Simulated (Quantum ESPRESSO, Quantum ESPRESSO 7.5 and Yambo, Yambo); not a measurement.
# Excitons of CdSe (Cadmoselite) on ever denser meshes

Aim: follow the lowest exciton of CdSe (Cadmoselite) as the mesh is refined.

Main program and level: Quantum ESPRESSO 7.5 and Yambo 5.3.0; PBE and many-body steps on it, plane waves.

The database entry behind the starting cell differs from later determinations by our own check (inner coordinate of an old entry), so it need not match the best structure at ambient conditions.

## 1. The starting structure

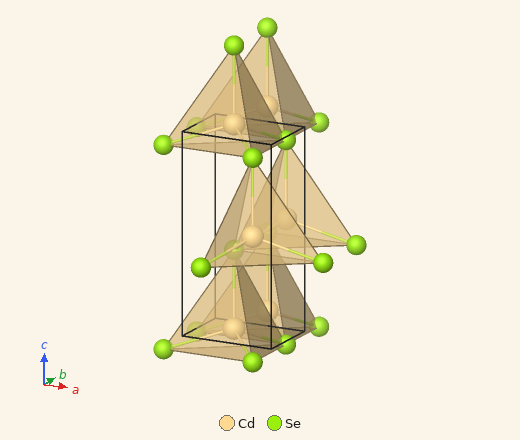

The starting structure, seen slightly off an axis (cadmium orange, selenium green). 1×2×1 cells are drawn. Some periodic images of atoms are drawn too.

The cell and positions come from the Crystallography Open Database and are kept as given unless a step says otherwise.

## 2. Empty states on the mesh, 3×3×2 mesh, 209 bands

This step: Quantum ESPRESSO 7.5; DFT, PBE, plane waves, norm-conserving pseudopotentials.

The sums over transitions need many empty states on a uniform mesh; this step solves for them.

Input file pw.in:

```
&control
  calculation = 'nscf'
  prefix = 'x'
  outdir = 'o'
  pseudo_dir = 'pseudo'
/
&system
  ibrav = 0
  nat = 4
  ntyp = 2
  ecutwfc = 104.0
  nbnd = 209
  force_symmorphic = .true.
/
&electrons
  conv_thr = 1e-9
  electron_maxstep = 80
  diago_full_acc = .true.
  diago_thr_init = 5e-6
/
ATOMIC_SPECIES
  Cd 112.41 Cd.upf
  Se 78.971 Se.upf
CELL_PARAMETERS angstrom
  4.3000000000 -0.0000000000 0.0000000000
  -2.1500000000 3.7239092363 0.0000000000
  0.0000000000 0.0000000000 7.0200000000
ATOMIC_POSITIONS crystal
  Cd 0.3333333333 0.6666666667 0.0000000000
  Cd 0.6666666667 0.3333333333 0.5000000000
  Se 0.3333333333 0.6666666667 0.3850000000
  Se 0.6666666667 0.3333333333 0.8850000000
K_POINTS automatic
  3 3 2 0 0 0
```

On the command line:

```
> OMP_NUM_THREADS=1 mpirun -n 16 pw.x -nk 4 -in pw.in > pw.out
```

Log:

```text
Program PWSCF v.7.5 starts

     This program is part of the open-source Quantum ESPRESSO suite
     for quantum simulation of materials; please cite
         "P. Giannozzi et al., J. Phys.:Condens. Matter 21 395502 (2009);
         "P. Giannozzi et al., J. Phys.:Condens. Matter 29 465901 (2017);
         "P. Giannozzi et al., J. Chem. Phys. 152 154105 (2020);
     in publications or presentations arising from this work. More details at

     Atomic positions and unit cell read from directory:
     o/x.save/

     Message from routine setup:
[...]
-198.9189-198.9189-138.3998-138.3998-138.3998-138.3998-138.3898-138.3898
[...]
29.4740  30.1992  30.2950  30.9267  31.7287  32.2547  32.8525  32.8990
     [... 15 further rows ...]
    74.9697  75.0777  75.1005  75.3662  75.8376  76.2510  76.5876  76.7828
    77.6605

          k = 0.0000 0.3849-0.3063 ( 13604 PWs)   bands (ev):

     [... further k-points ...]

     highest occupied, lowest unoccupied level (ev):     8.0927    8.7964

     XML data file, pseudopotentials, collected wavefunctions

=------------------------------------------------------------------------------=
   JOB DONE.
=------------------------------------------------------------------------------=
```

It took 22 s on 16 MPI ranks of Arm Neoverse V2, shared host; peak memory 1.8 GiB; 5.7 min of CPU time.

Numbers from this step:

```
gap                                                           : 0.7038 eV
k of the valence top                                          : 0, 0, 0
k of the conduction bottom                                    : 0, 0, 0
least direct gap                                              : 0.7038 eV
k points computed                                             : 6
lowest point of the top converged band, above the valence top : 68.0740 eV
```

On this mesh the gap is 0.704 eV.

The density comes from a self-consistent run that is not shown.

## 3. Conversion and set-up

This step: Yambo 5.3.0; conversion and set-up on PBE, plane waves, norm-conserving pseudopotentials.

The states are converted to the many-body program's format and the q mesh is built.

On the command line:

```
> (cd o/x.save; p2y > p2y.log; mv SAVE ../..); yambo > setup.log
```

Log:

```text
 Yambo, version 5.3.0

 [02] CORE Variables Setup
 =========================

  [02.01] Unit cells
  ==================

  Cell kind             :  HCP
  Atoms in the cell     :  Cd  Se
  number of Cd atoms    :  2
  number of Se atoms    :  2

  List of atomic masses
  Mass of Cd    :  112.4100
  Mass of Se    :  78.97100

  List of atomic coordinates    : [cc]
  Cd1       : -0.40629E-09   4.6914       0.0000      order 1
  Cd2       :  4.062911  2.345723  6.632939  order 2
  Se1       : -0.40629E-09   4.6914       5.1074      order 3
[...]
IBZ Q-points                                      :   6
 BZ  Q-points                                      :  18

 K/Q-points units:
 rlu = crystal or reduced units; cc = cartesian coordinates; iku = interal k-units

 Q [1]          [rlu]:  0.000000  0.000000  0.000000
 Q [2]          [rlu]:  0.000000  0.000000 -0.500000
 Q [3]          [rlu]: -0.12136E-16  0.33333       0.0000
 Q [4]          [rlu]: -0.12136E-16  0.33333     -0.50000
 Q [5]          [rlu]:  0.333333  0.333333  0.000000
 Q [6]          [rlu]:  0.333333  0.333333 -0.500000

  [03.01] X indexes
  =================

   [03.01.01] Sigma indexes
   ========================

 [06] Game Over & Game summary
```

## 4. Screening and self-energy, 3×3×2 mesh, 209 bands, screening to 129.3 eV

G0W0 replaces the xc potential by the self-energy, built once from these orbitals. Only a window of levels is corrected, while the sums run over the empty bands that the input names.

This step: G0W0 on PBE, plane waves, norm-conserving pseudopotentials.

Input file gw1.in:

```
HF_and_locXC
gw0
dyson
ppa
em1d
rim_cut
RandQpts= 1000000
RandGvec= 1 RL
EXXRLvcs= 104 Ry
VXCRLvcs= 416 Ry
Chimod= "HARTREE"
% BndsRnXp
 1 | 209 |
%
NGsBlkXp= 9.5 Ry
% LongDrXp
 1 | 1 | 1 |
%
% GbndRnge
 1 | 209 |
%
DysSolver= "n"
ExtendOut
PPAPntXp= 27.21138 eV
% QPkrange
 1 | 1 | 43 | 46 |
%
```

On the command line:

```
> OMP_NUM_THREADS=1 mpirun -n 16 yambo -F gw1.in -J gw1 -C gw1 > gw1.log
```

Log:

```text
 Yambo, version 5.3.0

 [02] CORE Variables Setup
 =========================

  [... cell, symmetries and grids as in the set-up ...]

  [02.05] Energies & Occupations
  ==============================

  [X] === General ===
  [X] Electronic Temperature                        :  0.000000  0.000000 [eV K]
  [X] Bosonic    Temperature                        :  0.000000  0.000000 [eV K]
  [X] Finite Temperature mode                       : no
  [X] El. density                                   :  0.78285E+24 [cm-3]
[...]
Sx RL components                                 :  13597

   QP @ state[ 1 ] K range                          :  1  1
   QP @ state[ 1 ] b range                          :   43   46
   GF energies kind                                 : Perdew, Burke & Ernzerhof(X)+Perdew, Burke & Ernzerhof(C)
   GF WF`s kind                                     : Perdew, Burke & Ernzerhof(X)+Perdew, Burke & Ernzerhof(C)
   Xs energies kind                                 : Perdew, Burke & Ernzerhof(X)+Perdew, Burke & Ernzerhof(C)
   Xs WF`s kind                                     : Perdew, Burke & Ernzerhof(X)+Perdew, Burke & Ernzerhof(C)

 [11] Game Over & Game summary
```

Hardware: 16 MPI ranks.

This step gave:

```yaml
g0w0_gap_on_the_points_computed: 1.285 eV
starting_gap_on_the_mesh: 0.7038 eV
k_of_the_valence_top: 0, 0, 0
k_of_the_conduction_bottom: 0, 0, 0
least_direct_g0w0_gap_on_the_computed_points: 1.285 eV
```

The gap on the mesh goes from 0.70 eV to 1.28 eV, a correction of +0.58 eV.

The gap opens by 0.581 eV; the next steps shift the empty bands rigidly by 0.581 eV. The exciton steps add spin-orbit coupling, which this shift does not hold.

## 5. Empty states on the mesh, 3×3×2 mesh, 140 bands

This step: Quantum ESPRESSO 7.5; DFT, PBE with spin-orbit coupling, plane waves, norm-conserving pseudopotentials.

pw.in, as its differences from that of step 2:

```diff
@@ -11,4 +11,6 @@
   ecutwfc = 104.0
-  nbnd = 209
+  nbnd = 140
   force_symmorphic = .true.
+  noncolin = .true.
+  lspinorb = .true.
 /
```

On the command line:

```
> OMP_NUM_THREADS=1 mpirun -n 16 pw.x -nk 4 -in pw.in > pw.out
```

Log:

```text
[banner, memory and clock lines left out]
Program PWSCF v.7.5 starts

     Atomic positions and unit cell read from directory:
     o/x.save/

     Message from routine setup:
     using ibrav=0 with symmetry is DISCOURAGED, use correct ibrav instead

     bravais-lattice index     =            0
     lattice parameter (alat)  =       8.1258  a.u.
     unit-cell volume          =     758.5798 (a.u.)^3
     number of atoms/cell      =            4
     number of atomic types    =            2
     number of electrons       =        88.00
[...]
k = 0.0000 0.3849 0.0000 ( 13583 PWs)   bands (ev):

  -198.8304-198.8304-198.8304-198.8304-142.3032-142.3032-142.3032-142.3032
  -136.4350-136.4350-136.4349-136.4349-136.4282-136.4282-136.4282-136.4282
[...]
0.8219   0.8288   1.0740   1.2130   4.0792   4.1931   5.0220   5.0271
     [... 6 further rows ...]
    24.5119  24.5604  24.6328  24.6468  25.0360  25.0361  25.5844  25.6133
    26.5893  26.6108  28.4036  28.5529

          k = 0.0000 0.3849-0.3063 ( 13604 PWs)   bands (ev):

     [... further k-points ...]

     highest occupied, lowest unoccupied level (ev):     8.2179    8.8060

     XML data file, pseudopotentials, collected wavefunctions
```

Run time: 17 s. Hardware: 16 MPI ranks; peak memory 2.2 GiB; 4.4 min of CPU time.

Numbers from this step:

```
gap                                                           : 0.5880 eV
k of the valence top                                          : 0, 0, 0
k of the conduction bottom                                    : 0, 0, 0
least direct gap                                              : 0.5880 eV
k points computed                                             : 6
lowest point of the top converged band, above the valence top : 18.11 eV
```

On this mesh the gap is 0.588 eV.

The density comes from a self-consistent run that is not shown, made with spin-orbit coupling and fully relativistic files.

## 6. Conversion and set-up

This step: Yambo 5.3.0; conversion and set-up on PBE with spin-orbit coupling, plane waves, norm-conserving pseudopotentials.

On the command line:

```
> (cd o/x.save; p2y > p2y.log; mv SAVE ../..); yambo > setup.log
```

Log:

```text
 Yambo, version 5.3.0

 [02] CORE Variables Setup
 =========================

  [02.01] Unit cells
  ==================

  Cell kind             :  HCP
  Atoms in the cell     :  Cd  Se
  number of Cd atoms    :  2
  number of Se atoms    :  2

  List of atomic masses
  Mass of Cd    :  112.4100
  Mass of Se    :  78.97100

  List of atomic coordinates    : [cc]
  Cd1       : -0.40629E-09   4.6914       0.0000      order 1
  Cd2       :  4.062911  2.345723  6.632939  order 2
  Se1       : -0.40629E-09   4.6914       5.1074      order 3
[...]
IBZ Q-points                                      :   6
 BZ  Q-points                                      :  18

 K/Q-points units:
 rlu = crystal or reduced units; cc = cartesian coordinates; iku = interal k-units

 Q [1]          [rlu]:  0.000000  0.000000  0.000000
 Q [2]          [rlu]:  0.000000  0.000000 -0.500000
 Q [3]          [rlu]: -0.12136E-16  0.33333       0.0000
 Q [4]          [rlu]: -0.12136E-16  0.33333     -0.50000
 Q [5]          [rlu]:  0.333333  0.333333  0.000000
 Q [6]          [rlu]:  0.333333  0.333333 -0.500000

  [03.01] X indexes
  =================

   [03.01.01] Sigma indexes
   ========================

 [06] Game Over & Game summary
```

[end of part 1 of 3]

[Paths, hosts, dates, memory and timing lines, banners, echoed tables and standing remarks are left out of the program output.]

[Logs are printed without paths, hosts, clocks, repeated set-up lines and the standing remarks that a program may print on its own settings, such as how far it seeks lower states.]

[Runs of the session that timed out or met a known fault of the program may be left out.]

[Hosts, paths, dates, database ids (printed as entryN), source tags and the programs' standing remarks are cut or masked in the printed files.]
